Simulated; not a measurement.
# Single-point calculation of Mo$_{2}$N

System: Mo$_{2}$N (R-3m, 6 atoms in the cell).
Method: DFT r2SCAN, scalar-relativistic, plane waves, PAW, no spin polarisation.

The structure derives from a Materials Project entry. It belongs to a series of runs on one base structure; here: the relaxed cell repeated 2 times. Figures and captions count atoms from 1; the log counts them from 0 in places.

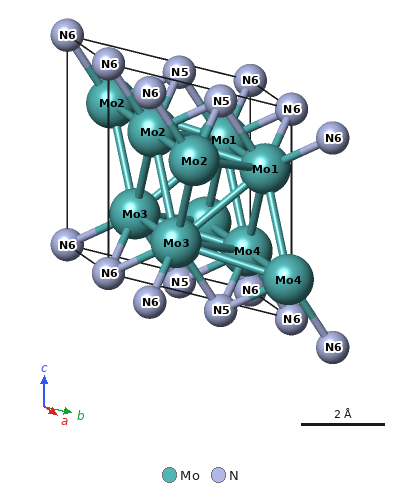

Fig. 1: The structure (ball-and-stick view of the cell of the calculation, repeated 2 × 1 × 1, seen slightly off an axis; atoms are numbered from 1 in the order of the input). An atom can appear more than once, as a periodic image.

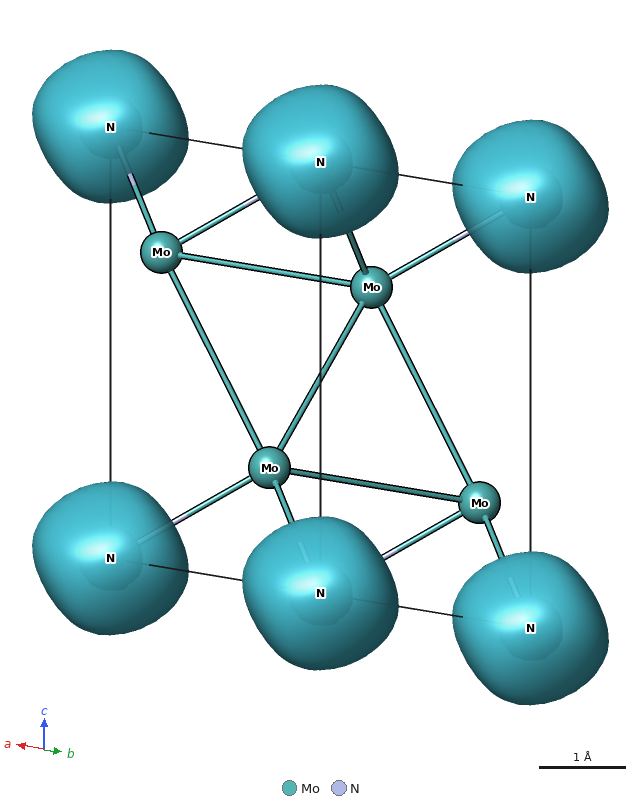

Fig. 2: Isosurface of the electron localisation function at 0.6 (cyan), seen along [110]. Core shells and regions of very low density are left out. Sticks mark near contacts. The outline is the calculation cell. Values along the shortest contacts: Mo–N (2.15 Å): the ELF is about 0.20 at the midpoint; no shared pair; the contact is polar. Mo–Mo (2.82 Å): the ELF is about 0.35 at the midpoint; no shared electron pair. In a PAW calculation such maps are meaningful between the atoms, not at the nuclei.

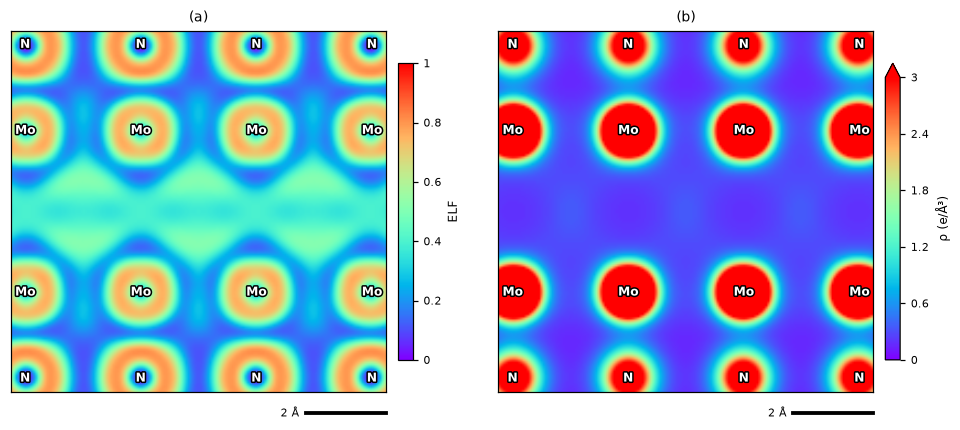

Fig. 3: (a) ELF; (b) valence electron density on the (011) plane of the calculation cell. Mo–N (2.15 Å): the density is about 0.63 e/Å³ at the midpoint; the ELF is about 0.20 at the midpoint (a polar contact without a shared pair, in a metal). Mo–Mo (2.88 Å): ρ at the midpoint is about 0.3 e/Å³; the ELF is about 0.30 at the midpoint (no shared electron pair). Away from the nuclei the density in this plane falls to 0.15 e/Å³ at its lowest. The strong features right at Mo lie inside the PAW spheres (semicore, d or f shells) and say nothing about bonding.

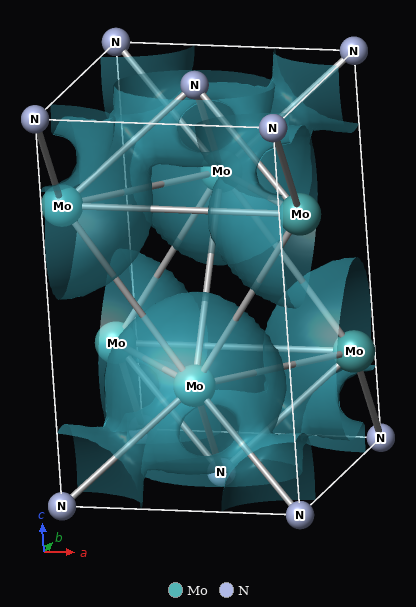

Fig. 4: Isosurface of the valence pseudo-density at 0.5 e/Å³ (cyan), seen slightly off an axis. Sticks mark near contacts. The outline is the calculation cell. At this value the density is joined into sheets; it holds about 80 % of the electrons treated as valence (semicore included). It is pinched off along the Mo–Mo (2.82 Å) and Mo–Mo (2.88 Å) contacts. On the grid the lowest density along these lines, outside the cores, is 0.63 e/Å³ (Mo–N, 2.15 Å), 0.35 e/Å³ (Mo–Mo, 2.82 Å) and 0.3 e/Å³ (Mo–Mo, 2.88 Å).

The input that produced these results follows, with the program's output.

## Input
```yaml
crystal:
  lattice:
    - [-1.4402851998, 2.4946471435, 0.0]
    - [-4.3208555994, -2.4946471435, 0.0]
    - [1.4402851998, 0.8315490478, 4.9908339744]
  atoms:
    - { symbol: Mo, position: [0.5, 0.7428328877, 0.728498663] }
    - { symbol: Mo, position: [1.0, 0.2428328877, 0.728498663] }
    - { symbol: Mo, position: [0.5, 0.2571671123, 0.271501337] }
    - { symbol: Mo, position: [1.0, 0.7571671123, 0.271501337] }
    - { symbol: "N", position: [0.5, 0.5, 0.0] }
    - { symbol: "N", position: [0.0, 0.0, 0.0] }
basis:
  ecutwfc: 500
kpoints:
  mp_grid: { grid: [16, 10, 10] }
hamiltonian:
  xc: r2scan
scf:
  occupations: { method: gaussian, width: 0.15 }
output:
  forces: true
  stress: true
  eigenvalues: true
  write_density: true
  write_potential: true
  elf: true
  volumetric_format: npy
```

Run as:
```bash
dft run input.yaml --threads 2 --pin off --max-ram 5120MiB --backend cpu --events-out ev --progress --plain --runs-dir out
```

## Log
```
Engine: dft, aarch64-unknown-linux-gnu
Pseudopotentials: kind: paw
Pseudopotential: Mo, paw, valence charge 14, recommended cutoff 500 eV (meta_gga), Mo.paw
Pseudopotential: N, paw, valence charge 5, recommended cutoff 500 eV (meta_gga), N.paw
Functional definition: r2SCAN
  parameter k0 = 0.174
  parameter k1 = 0.065
  parameter a1 = 4.9479
  exchange = r2scan_x(k0 = k0, k1 = k1, a1 = a1)
  correlation = r2scan_c
Crystal: 6 atoms, lattice volume = 71.728 Å³
Basis set: ecut = 500 eV, 1805 PW (Γ), exchange–correlation on 96×160×160 points (64 copies of the dense FFT grid, shifted against one another)
Bands: 40, of which v1, the nominal top of the filled ones, is band 33 counted from 1 (32 counted from 0)
Symmetry: 8 space group operations
Space group: R-3m (ITA 166), of the structure as read, at distance tolerance 4.2e-5 Å
k-points: 468 of 1600
Non-local potential: Mo, projectors of the file, l = 0: 3, l = 1: 2, l = 2: 2, l = 3: 1
Non-local potential: N, projectors of the file, l = 0: 2, l = 1: 2, l = 2: 1
PAW form: soft (Blöchl's): semilocal exchange-correlation on the pseudo side does not see the compensation charge
PAW frozen core: Mo, regenerated for the run's functional (the file was generated under x = pbe(κ = 0.804, μ = 0.2195149727645171), c = pbe(β = 0.06672455060314922))
PAW frozen core: N, regenerated for the run's functional (the file was generated under x = pbe(κ = 0.804, μ = 0.2195149727645171), c = pbe(β = 0.06672455060314922))
PAW one-centre angular grid: Mo, 590 points (default); XC on 160 Gauss nodes
PAW one-centre angular grid: N, 302 points (default); XC on 160 Gauss nodes
Initial density: superposition of atomic densities (neutral atoms: chi_scale 0, normalization atom), corrected by the library's trained network
Initial wavefunctions: pseudopotential atomic-orbital guess
Functional: x = r2scan, c = r2scan; τ floored in thin density (d = 2e-4 eV/Å³)
SCF iter   1: F=—  HF=-20641.712367 eV  |F-HF|=—  |Δ(HF+E_count)|=         —  Δρ=1.39e-2  dr2=9.53e-2  dr2_τ=2.41e-1  ethr=1.77e-3  ⟨swp⟩=5.0  Hψ=66304  notcnv=0
preconditioner: auto → Kerker (q_TF=auto, 2.691 Å⁻¹)  [metal: Δε(μ)=0.002 eV  Ē_g=7.421 eV  σ=0.150 eV  W_gap=0.01  n_scr=30 (ndim 8)  ℏωp=25.6 eV  f_vac=0.000  D(μ)=3.31/eV (n_scr^D=30)]
SCF iter   2: F=—  HF=-20641.846404 eV  |F-HF|=—  |Δ(HF+E_count)|=   1.34e-1  Δρ=8.48e-3  dr2=3.22e-2  dr2_τ=2.65e-3  ethr=1.44e-4  ⟨swp⟩=2.0  Hψ=29125  notcnv=0  defer=6
SCF iter   3: F=—  HF=-20641.854904 eV  |F-HF|=—  |Δ(HF+E_count)|=   8.50e-3  Δρ=3.30e-3  dr2=1.03e-2  dr2_τ=1.82e-3  ethr=4.88e-5  ⟨swp⟩=2.0  Hψ=26100  notcnv=0  defer=6
SCF iter   4: F=—  HF=-20641.854997 eV  |F-HF|=—  |Δ(HF+E_count)|=   9.31e-5  Δρ=8.84e-4  dr2=1.17e-3  dr2_τ=3.42e-5  ethr=1.56e-5  ⟨swp⟩=2.1  Hψ=23857  notcnv=0  defer=6
SCF iter   5: F=—  HF=-20641.854904 eV  |F-HF|=—  |Δ(HF+E_count)|=   9.26e-5  Δρ=2.94e-4  dr2=6.42e-5  dr2_τ=4.27e-6  ethr=1.77e-6  ⟨swp⟩=2.0  Hψ=25103  notcnv=0  defer=6
SCF iter   6: F=—  HF=-20641.854898 eV  |F-HF|=—  |Δ(HF+E_count)|=   6.10e-6  Δρ=5.87e-5  dr2=2.36e-6  dr2_τ=1.54e-7  ethr=9.73e-8  ⟨swp⟩=2.0  Hψ=26238  notcnv=0  defer=88
SCF iter   7: F=-20641.854899 eV  HF=-20641.854899 eV  |F-HF|=1.90e-8  |Δ(HF+E_count)|=   9.77e-7  Δρ=1.24e-5  dr2=9.44e-8  dr2_τ=4.53e-9  ethr=1.52e-10  ⟨swp⟩=11.4  Hψ=137088  notcnv=0
SCF 1 converged in 7 iterations: F = -20641.854899 eV  dr2 = 9.44e-8
  greatest PAW one-centre occupation: 0.997 electrons in one spin orbital (limit 2), on the Mo atom at site 3 (counted from 0), in its partial waves of l = 0
SCF converged after 7 iterations
Free energy (F): -20641.854899 eV
Harris-Foulkes:  -20641.854899 eV  (|F-HF|=1.90e-8)
Internal energy: -20641.817953 eV  (E = F + TS)
E sigma→0 (E₀):  -20641.836426 eV
Entropy (-TS):   -0.036946 eV (-6.158 meV/atom)
Fermi energy:    20.790954 eV
--- Per-component energies (eV) ---
  E_band       = -205.369704
  E_kinetic    = 2026.988990
  E_local      = -3330.175268  (includes V_loc(G=0)·N_el)
  E_nonlocal   = 658.445321
  E_hartree    = 1086.666511
  E_xc         = -834.733998
  E_vxc        = -1195.032509  (∫ρ·V_xc dr)
  E_paw        = -13125.742692  (= ΣΔE_a)
  E_vpaw       = -615.846951  (= ΣTr[D̂ρ^β])
  E_aug_tail   = 0.000041  (compensation charges beyond the density's cutoff)
  E_vtau       = 76.919950  (kinetic-family band-sum trace: ∫τ·v_τ [+ j·A + Jᵃ·Aᵃ] dr)
  E_ewald      = -7122.322914
  E_core_change = -0.943944  (= ΣΔE_core)
  E_smearing   = -0.036946  (= −TS)
  E_closure    = 0.000000  (closes the sum)
  Σ components = -20641.854899   (vs F -20641.854899, Δ=0.00e0)
--- Forces (eV/Å), atoms counted from 1 ---
  atom   1  Mo     0.00053817     0.00031071    -0.00341327
  atom   2  Mo     0.00053817     0.00031071    -0.00341327
  atom   3  Mo    -0.00053817    -0.00031071     0.00341327
  atom   4  Mo    -0.00053817    -0.00031071     0.00341327
  atom   5  N      0.00000000     0.00000000     0.00000000
  atom   6  N      0.00000000    -0.00000000     0.00000000
  max |Σ_I F_I| component: 1.39e-17 eV/Å
--- Stress (GPa, compression-positive) ---
       -0.032550      -0.053490      -0.008894
       -0.053490       0.029215      -0.005135
       -0.008894      -0.005135       0.045182
  P = ⅓ Tr σ = 0.0139 GPa (0.139 kbar)
--- Band table (eV; the first three rows and the last of 468) ---
  k-point 0: bands = ["-42.6823", "-42.5242", "-42.4926", "-42.4413", "-16.5951", "-16.5548", "-16.4673", "-15.8762", "-15.7920", "-15.6144", "-15.5698", "-15.5262", "-15.5201", "-15.5196", "-15.4079", "-15.4074", "2.9693", "3.7559", "12.2509", "12.7724", "13.8938", "14.9861", "15.4843", "15.4844", "15.7484", "16.4532", "17.8367", "18.9609", "19.2882", "19.2887", "19.8075", "20.2809", "20.9355", "21.4261", "21.4265", "21.7836", "21.7839", "22.4311", "23.1025", "23.8059"]
  k-point 1: bands = ["-42.6797", "-42.5269", "-42.4918", "-42.4421", "-16.5860", "-16.5332", "-16.4601", "-15.8820", "-15.7879", "-15.6270", "-15.5742", "-15.5507", "-15.5188", "-15.5183", "-15.4092", "-15.4088", "2.9877", "3.7631", "12.3024", "12.7361", "13.8320", "15.0164", "15.5036", "15.5038", "15.8103", "16.4660", "17.8803", "18.8762", "19.3122", "19.3126", "19.6743", "20.3944", "20.8243", "21.1146", "21.1150", "22.0329", "22.0333", "22.0413", "23.3324", "23.8911"]
  k-point 2: bands = ["-42.6725", "-42.5343", "-42.4895", "-42.4445", "-16.5604", "-16.4710", "-16.4419", "-15.8962", "-15.7761", "-15.6623", "-15.6207", "-15.5865", "-15.5153", "-15.5149", "-15.4128", "-15.4124", "3.0362", "3.7821", "12.4440", "12.6421", "13.6826", "15.0987", "15.5560", "15.5562", "15.9722", "16.4888", "17.9446", "18.7263", "19.3656", "19.3660", "19.4011", "20.5328", "20.6316", "20.7192", "20.7196", "21.4387", "22.2426", "22.2430", "23.5458", "24.0345"]
  k-point 467: bands = ["-42.4926", "-42.4926", "-42.4413", "-42.4413", "-16.5954", "-16.5954", "-16.4675", "-16.4675", "-15.8763", "-15.8763", "-15.7917", "-15.7917", "-15.6144", "-15.6144", "-15.5695", "-15.5695", "3.7558", "3.7558", "12.2510", "12.2510", "13.8938", "13.8938", "14.9862", "14.9862", "15.7483", "15.7483", "17.8365", "17.8365", "19.8074", "19.8074", "20.9356", "20.9356", "22.4314", "22.4314", "23.1028", "23.1028", "23.8056", "23.8056", "24.1693", "24.1693"]
```

## Results in brief

```tsv
quantity	value
outcome	converged
space group (tolerance 0.01 Å)	R-3m (166)
electrons treated	66
free energy	−20641.8549 eV
Fermi energy	20.791 eV
gap on the k-point mesh	none (metallic)
pressure	0.01 GPa
largest force (length of the vector)	0.003 eV/Å
hardware	2 threads of Arm Neoverse V2, 24 GiB of memory available, shared host
wall time	82 s (CPU time 2.7 min)
peak memory	1.4 GiB
```
